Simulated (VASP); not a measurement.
# Na4SrCaSi2: what the fields show

```cif
data_structure
_symmetry_space_group_name_H-M 'P 1'
_symmetry_Int_Tables_number 1
_cell_length_a 5.2991
_cell_length_b 5.2991
_cell_length_c 7.4317
_cell_angle_alpha 90.000
_cell_angle_beta 90.000
_cell_angle_gamma 90.000
_cell_volume 208.69
loop_
_atom_site_label
_atom_site_type_symbol
_atom_site_fract_x
_atom_site_fract_y
_atom_site_fract_z
_atom_site_occupancy
Sr1 Sr 0.00308 0.00092 0.00134 1
Ca1 Ca 0.50266 0.49917 0.49708 1
Si1 Si 0.00278 0.50828 0.25621 1
Si2 Si 0.50017 0.99748 0.74370 1
Na1 Na 0.00014 0.99707 0.50330 1
Na2 Na 0.48980 0.49465 0.00111 1
Na3 Na 0.00335 0.50517 0.73939 1
Na4 Na 0.49225 0.00227 0.25982 1
```

Space group P1; a structure from a database of computed crystals, not necessarily the ambient phase; changed on purpose from its base cell (atoms moved at random by about 0.05 A).

Level of theory: VASP, Kohn-Sham DFT of a periodic cell, PBE, VASP PAW PBE potentials, recommended.

The density is the valence pseudo-density of a PAW calculation; it isn't the true density close to the nuclei.

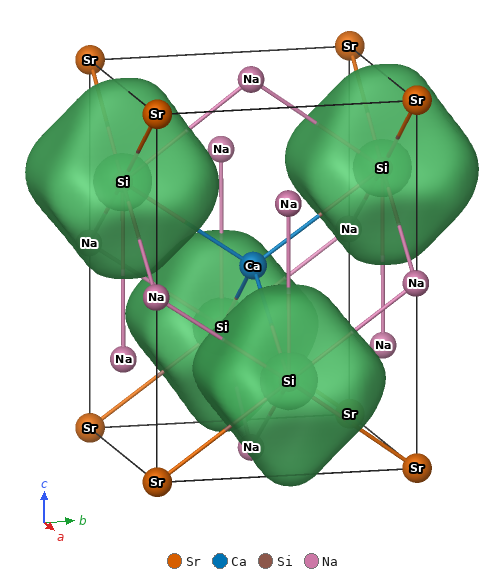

Figure 1. Isosurface of the ELF at 0.6 (green), seen slightly off an axis. Only the valence region is drawn (cores and ρ < 0.01 e/Å³ removed). Sticks mark near contacts.

**Where are the electrons localised?**

The surface consists of two regions wrapped around Si (the valence shell of each), counted in one cell of 8 atoms. Any copies at cell faces, edges or corners count once. Along the contacts the grid gives the following. Na–Si (3.18 Å): the ELF peaks at about 0.80 in the valence shell of Si, 1.0 Å from its nucleus, and is about 0.65 at the midpoint. Ca–Si (3.20 Å): the ELF peaks at about 0.80 in the valence shell of Si, 1.0 Å from its nucleus, and is about 0.45 at the midpoint.

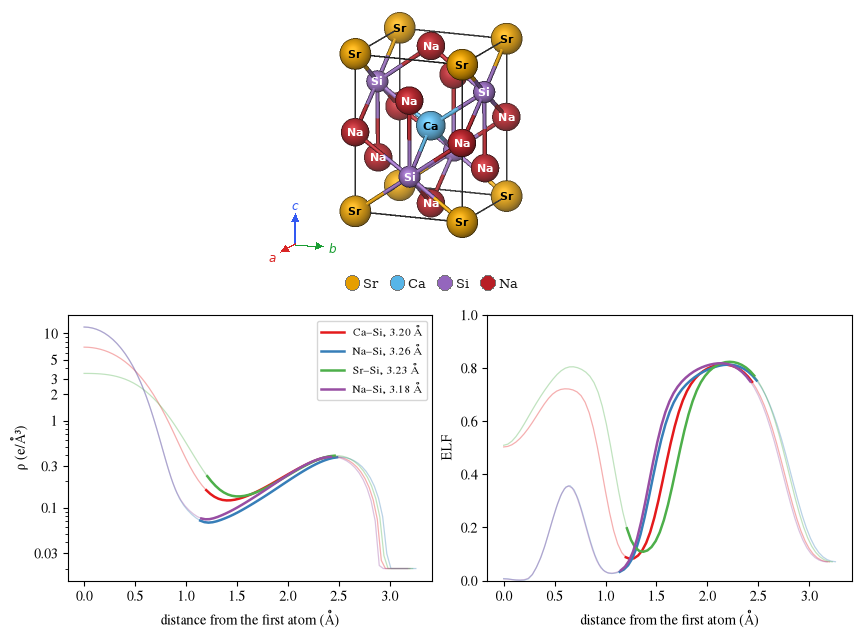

Figure 2. Valence electron density and ELF along straight lines between neighbouring atoms. Thin, pale parts lie inside the atomic spheres. The structure is drawn too.

**What can be read from the curves?**

Ca–Si (3.20 Å): ρ at the midpoint is about 0.14 e/Å³, with its minimum of 0.12 e/Å³ about 1.4 Å from Ca; the ELF peaks at about 0.80 in the valence shell of Si, 1.0 Å from its nucleus, and is about 0.45 at the midpoint.
Na–Si (3.26 Å): the density is about 0.11 e/Å³ at the midpoint, with its minimum of 0.07 e/Å³ about 1.2 Å from Na; the ELF peaks at about 0.80 in the valence shell of Si, 1.1 Å from its nucleus, and is about 0.65 at the midpoint.
Sr–Si (3.23 Å): ρ is about 0.14 e/Å³ halfway; the ELF peaks at about 0.80 in the valence shell of Si, 1.0 Å from its nucleus, and drops to about 0.10 between the two atoms.
Na–Si (3.18 Å): the density is about 0.11 e/Å³ at the midpoint, with its minimum of 0.07 e/Å³ about 1.2 Å from Na; the ELF peaks at about 0.80 in the valence shell of Si, 1.0 Å from its nucleus, and is about 0.65 at the midpoint.

Cost: the PBE single point behind this (8 atoms in its input) took 7 min of wall time on one MPI rank of Intel Xeon Platinum 8259CL (Skylake/Cascade Lake). Launch command: `mpirun -np 1 vasp_std > vasp.out`. The host was shared with other jobs.
